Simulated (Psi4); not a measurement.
**wB97M-V/cc-pVDZ run of C3H8O (1-propanol)**

What is the energy change on altering one bond length of C3H8O (1-propanol) at wB97M-V/cc-pVDZ? 

The results are computed with Psi4 1.11.

**Experimental background.**

The rotational constants of the Aa conformer, in which both the CCCO chain and the hydroxyl group are anti, are $A = 26401.4765 \pm 0.0025$ MHz, $B = 3802.15318 \pm 0.00036$ MHz and $C = 3549.45833 \pm 0.00049$ MHz in the ground state, from a fit of rotational spectra with Watson's A-reduced Hamiltonian in representation I$^r$ [1]. They include zero-point vibrational averaging, which typically puts such constants below those of the equilibrium structure by roughly 1 %, far more than the fitted uncertainties.

The dipole moment of the same conformer was measured through the Stark effect in a supersonic expansion, with a cavity Fourier transform microwave spectrometer; the components are $|\mu_a| = 0.3589 \pm 0.0007$ D and $|\mu_b| = 1.2820 \pm 0.0013$ D, with $\mu_c$ zero, and the total is $1.3312 \pm 0.0013$ D [1]. For the Ga conformer, with a gauche chain, a total of $1.4145 \pm 0.0017$ D is quoted from earlier Stark work [1]. The difference of 0.083 D is one between conformers, so each total needs a calculation at its own geometry.

Sources

[1] "Electric Dipole Moments from Stark Effect in Supersonic Expansion: n-Propanol, n-Butanol, and n-Butyl Cyanide" (2023, doi:10.3390/molecules28041692)

The runs below aren't set against these values.

## Step 1: The structure to begin with

C3H8O has 12 atoms, charge 0, and is taken as a singlet. As SMILES, `CCCO`. The coordinates come from a PBE0-D4/def2-TZVP relaxation. This is one conformer, not always the lowest.

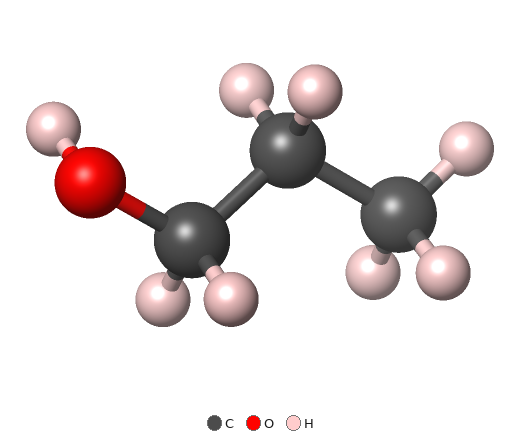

Viewed from a chosen angle; carbon dark grey, oxygen red, hydrogen pink.

## Step 2: A single-point energy at wB97M-V/cc-pVDZ

c3h8o.dat

```
memory 1.6 GB

molecule {
  0 1
  C
  C 1 r2
  C 2 r3 1 a3
  O 3 r4 2 a4 1 d4
  H 1 r5 2 a5 3 d5
  H 1 r6 5 a6 2 d6
  H 1 r7 6 a7 5 d7
  H 2 r8 3 a8 4 d8
  H 2 r9 8 a9 3 d9
  H 3 r10 4 a10 2 d10
  H 3 r11 10 a11 4 d11
  H 4 r12 3 a12 11 d12

  r2 = 1.518951
  r3 = 1.515906
  a3 = 112.31324
  r4 = 1.411653
  a4 = 113.30997
  d4 = 177.53098
  r5 = 1.093533
  a5 = 111.33851
  d5 = 59.44255
  r6 = 1.0916
  a6 = 107.62485
  d6 = -122.37534
  r7 = 1.09347
  a7 = 107.61343
  d7 = 115.63152
  r8 = 1.097436
  a8 = 108.99142
  d8 = -60.67967
  r9 = 1.094462
  a9 = 106.55232
  d9 = -116.9784
  r10 = 1.100563
  a10 = 110.9693
  d10 = -124.00412
  r11 = 1.093698
  a11 = 106.93314
  d11 = 114.80115
  r12 = 0.960612
  a12 = 108.21045
  d12 = 179.75885
  symmetry c1
  no_reorient
  no_com
}

set globals {
  puream               true
  e_convergence        1e-09
  d_convergence        1e-08
  scf_type             pk
  dft_radial_points    99
  dft_spherical_points 590
}

e, wfn = energy('wb97m-v/cc-pVDZ', return_wfn=True)
```

Started as:

```console
psi4 -i c3h8o.dat -o c3h8o.out -n 1
```

c3h8o.out:

```text
[...]
  Running in c1 symmetry.
[...]
  Nuclear repulsion =  130.787053446471106
[...]
  Multiplicity = 1
[...]
  Nalpha       = 17
  Nbeta        = 17
[...]
    Number of basis functions: 96
[...]
   @RKS iter   1:  -194.04915517981831   -4.00370e-01   6.51036e-03 DIIS/ADIIS
[...]
   @RKS iter  11:  -194.25128280184438   -8.83915e-12   8.06330e-09 DIIS
[...]
    Orbital Energies [Eh]
    ---------------------
    Doubly Occupied:
       1A    -19.332119     2A    -10.392483     3A    -10.350689
       4A    -10.348942     5A     -1.140386     6A     -0.902415
       7A     -0.788360     8A     -0.710303     9A     -0.609812
      10A     -0.567873    11A     -0.526053    12A     -0.517219
      13A     -0.484125    14A     -0.450121    15A     -0.437972
      16A     -0.411790    17A     -0.362939
[...]
  @RKS Final Energy:  -194.25128280184438
   => Energetics <=
    Nuclear Repulsion Energy =            130.7870534464711056
    One-Electron Energy =                -521.3680961263296467
    Two-Electron Energy =                 215.6044074558080297
    DFT Exchange-Correlation Energy =     -19.4083662493313547
    Empirical Dispersion Energy =           0.0000000000000000
    VV10 Nonlocal Energy =                  0.1337186715375102
    Total Energy =                       -194.2512828018443827
[...]
 Multipole Moments:
 ------------------------------------------------------------------------------------
     Multipole            Electronic (a.u.)      Nuclear  (a.u.)        Total (a.u.)
 ------------------------------------------------------------------------------------
 L = 1.  Multiply by 2.5417464519 to convert [e a0] to [Debye]
 Dipole X            :          0.2575136           -0.6820214           -0.4245078
 Dipole Y            :         -1.5507999            1.8740003            0.3232004
 Dipole Z            :          4.0487317           -4.3526724           -0.3039407
 Magnitude           :                                                    0.6140401
[...]
```

Run time: 3.3 min. Hardware: 1 thread of Intel Xeon 6975P-C (Granite Rapids), shared host; peak memory 1 GiB.

## Step 3: The distorted shape at the same level

run.py

```python
import psi4

psi4.set_memory(1600000000)
psi4.set_num_threads(1)
psi4.core.set_output_file('run.log', False)

m = psi4.geometry("""
C     -0.95344431     3.10126545    -1.13568761
C      0.57194262     1.16354028     0.33319651
C      2.39363860    -0.28172226    -1.33977803
O      3.90655334    -2.02102619     0.00268341
H     -2.06271354     2.20723602    -2.63253967
H     -2.26434732     4.11585940     0.09206746
H      0.27979096     4.50022970    -2.02555964
H     -0.70891375    -0.18137780     1.25594978
H      1.64927548     2.08100231     1.84157590
H      1.34559649    -1.22960888    -2.86573187
H      3.71380127     1.02899178    -2.24023253
H      1.93130010    -4.15512980     1.49288364
units au
symmetry c1
""")

psi4.set_options({
    'basis': 'cc-pVDZ',
    'puream': True,
    'e_convergence': 1e-09,
    'd_convergence': 1e-08,
    'scf_type': 'pk',
    'dft_radial_points': 99,
    'dft_spherical_points': 590,
})

e_tot = psi4.energy('WB97M-V', molecule=m)
print(f'total energy {e_tot:.8f} hartree = {e_tot * 27.211386:.5f} eV')
```

Started as:

```console
python run.py
```

run.log:

```text
[...]
  Running in c1 symmetry.
[...]
  Nuclear repulsion =  128.104952446977819
[...]
  Multiplicity = 1
[...]
  Nalpha       = 17
  Nbeta        = 17
[...]
    Number of basis functions: 96
[...]
   @RKS iter   1:  -193.79573566498388   -4.96406e-01   7.36464e-03 ADIIS/DIIS
[...]
   @RKS iter  15:  -194.11191361994980   -1.06013e-11   9.62633e-09 DIIS
[...]
    Orbital Energies [Eh]
    ---------------------
    Doubly Occupied:
       1A    -19.370674     2A    -10.395413     3A    -10.351613
       4A    -10.349520     5A     -1.099066     6A     -0.899218
       7A     -0.775656     8A     -0.700495     9A     -0.587055
      10A     -0.540641    11A     -0.524966    12A     -0.510556
      13A     -0.469780    14A     -0.450256    15A     -0.434129
      16A     -0.387481    17A     -0.358420
[...]
  @RKS Final Energy:  -194.11191361994980
   => Energetics <=
    Nuclear Repulsion Energy =            128.1049524469778191
    One-Electron Energy =                -516.0715850445286605
    Two-Electron Energy =                 212.9749788435022708
    DFT Exchange-Correlation Energy =     -19.2537294285045704
    Empirical Dispersion Energy =           0.0000000000000000
    VV10 Nonlocal Energy =                  0.1334695626033641
    Total Energy =                       -194.1119136199498030
[...]
 Multipole Moments:
 ------------------------------------------------------------------------------------
     Multipole            Electronic (a.u.)      Nuclear  (a.u.)        Total (a.u.)
 ------------------------------------------------------------------------------------
 L = 1.  Multiply by 2.5417464519 to convert [e a0] to [Debye]
 Dipole X            :          3.4201640           -4.0505516           -0.6303876
 Dipole Y            :         -2.4537755            2.5651285            0.1113530
 Dipole Z            :          0.4511084           -0.4852342           -0.0341258
 Magnitude           :                                                    0.6410559
[...]
```

On the terminal:

```text
total energy -194.11191362 hartree = -5282.05421 eV
```

Run time: 4.5 min. Hardware: 1 thread of Intel Xeon 6975P-C (Granite Rapids), shared host; peak memory 1 GiB.

## Step 4: What came out

At wB97M-V/cc-pVDZ:

| quantity | value |
| --- | --- |
| first shape: total energy | -194.25128 Eh |
| first shape: dipole moment | 1.56 D |
| first shape: HOMO energy | -9.88 eV |
| first shape: LUMO energy | 3.59 eV |
| first shape: HOMO–LUMO gap | 13.47 eV |
| distorted shape: total energy | -194.11191 Eh |
| distorted shape: dipole moment | 1.63 D |
| distorted shape: HOMO energy | -9.75 eV |
| distorted shape: LUMO energy | -0.77 eV |
| distorted shape: HOMO–LUMO gap | 8.98 eV |
| energy change with the O4–H12 bond stretched from 0.961 to 1.729 Å | 3.792 eV |

In words: With the O4–H12 bond stretched from 0.961 to 1.729 Å the energy rises by 3.79 eV (366 kJ/mol). The first shape isn't relaxed at this level, so the change isn't measured from a minimum. A restricted reference can't describe the breaking bond well at this length.
